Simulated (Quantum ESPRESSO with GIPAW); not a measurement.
# Why K(2) and K(1) differ in the NMR of K₃GaF₆

K₃GaF₆, cubic, space group Fm3̄m (No. 225). Shieldings were computed by the GIPAW method with PBE in Quantum ESPRESSO, with the atoms as given. The method adds up four parts: the currents of the core electrons, of the valence electrons as smooth waves, and two corrections for what these waves miss close to the nucleus, one diamagnetic and one paramagnetic.

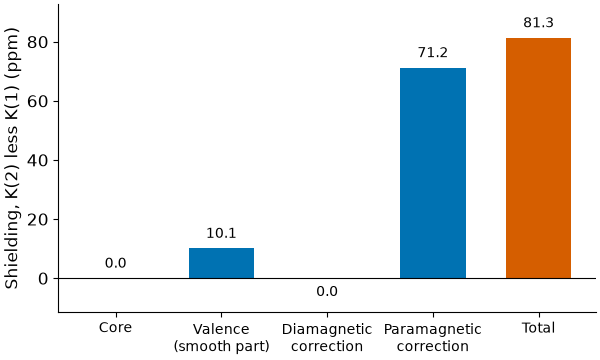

| site | neighbours | core | valence | diamagnetic corr. | paramagnetic corr. | shielding (ppm) |
| --- | --- | --- | --- | --- | --- | --- |
| K(1) | six F at 2.51 Å | 1193.4 | 117.6 | −4.1 | −140.7 | 1166.3 |
| K(2) | 12 F at 3.08 Å | 1193.4 | 127.7 | −4.1 | −69.4 | 1247.6 |

K(2) is shielded by 81.3 ppm more than K(1). Most of this, 71.2 ppm, comes from the paramagnetic correction. The core part is that of the free atom and so the same on both. The paramagnetic part depends on how easily the field mixes filled with empty states around the atom, which is where neighbours and bonds tell.

Wall times in the study that this comes from, which may hold more runs than are used here (PBE, K3GaF6, 10 atoms, k-mesh 3×3×3, cutoff 70 Ry), all on 4 MPI ranks of Arm Neoverse V1, shared host:

| program | run | wall time |
| --- | --- | --- |
| Quantum ESPRESSO's pw.x | SCF | 38 s |
| Quantum ESPRESSO's gipaw.x | NMR shieldings | 6.8 min |

Each time is that of one step. Some steps read the files of earlier runs, which need not all be listed here.

[This study's Quantum ESPRESSO runs used a patched development version (8.0dev).]
